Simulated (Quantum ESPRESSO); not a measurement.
# Neighbours in Mn₃AlC, shell by shell

Mn₃AlC (space group P4/mmm, No. 123), a = 3.762 Å and c = 3.781 Å. This is the relaxed structure, by PBEsol in Quantum ESPRESSO.

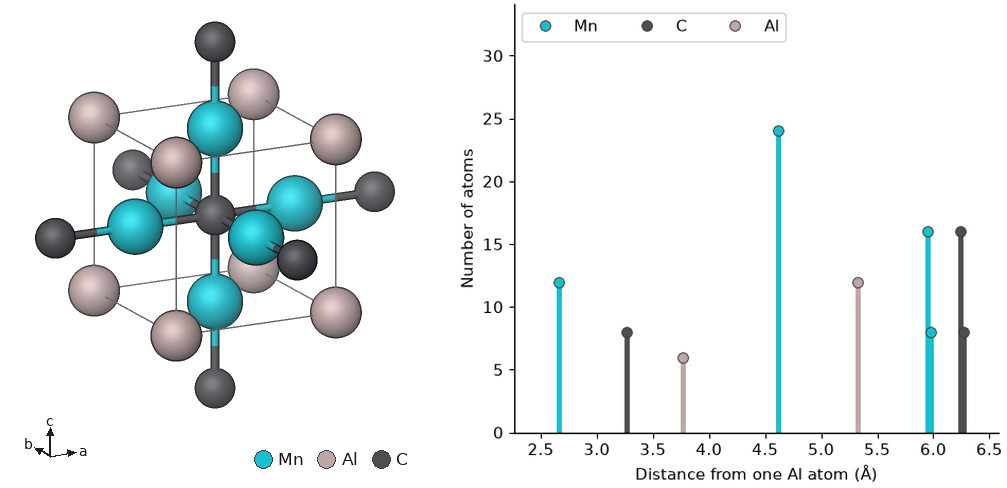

Counting outward from one Al, the atoms come in shells: 12 Mn at 2.66 Å, 8 C at 3.26 Å, 6 Al at 3.77 Å and 24 Mn at 4.62 Å. A pair distribution function has its peaks at these distances, each broadened by the atoms' motion. The nearest other Al atoms lie 3.77 Å away, 1.41 times as far as the first shell.

| distance (Å) | element | atoms |
| --- | --- | --- |
| 2.665 | Mn | 12 |
| 3.264 | C | 8 |
| 3.768 | Al | 6 |
| 4.615 | Mn | 24 |
| 5.329 | Al | 12 |
| 5.949 | Mn | 16 |
| 5.976 | Mn | 8 |
| 6.241 | C | 16 |
| 6.265 | C | 8 |

The structure is taken as given: this run doesn't tell whether it is the form that the compound takes at room conditions.

The run (Quantum ESPRESSO's pw.x, cell relaxation, PBEsol, spin-polarised, Mn3AlC, 5 atoms, k-mesh 6×6×6, cutoff 612.3 eV) took 4.6 min on 4 MPI ranks of Arm Neoverse V1, shared host.

[This study's Quantum ESPRESSO runs used version 7.5.]
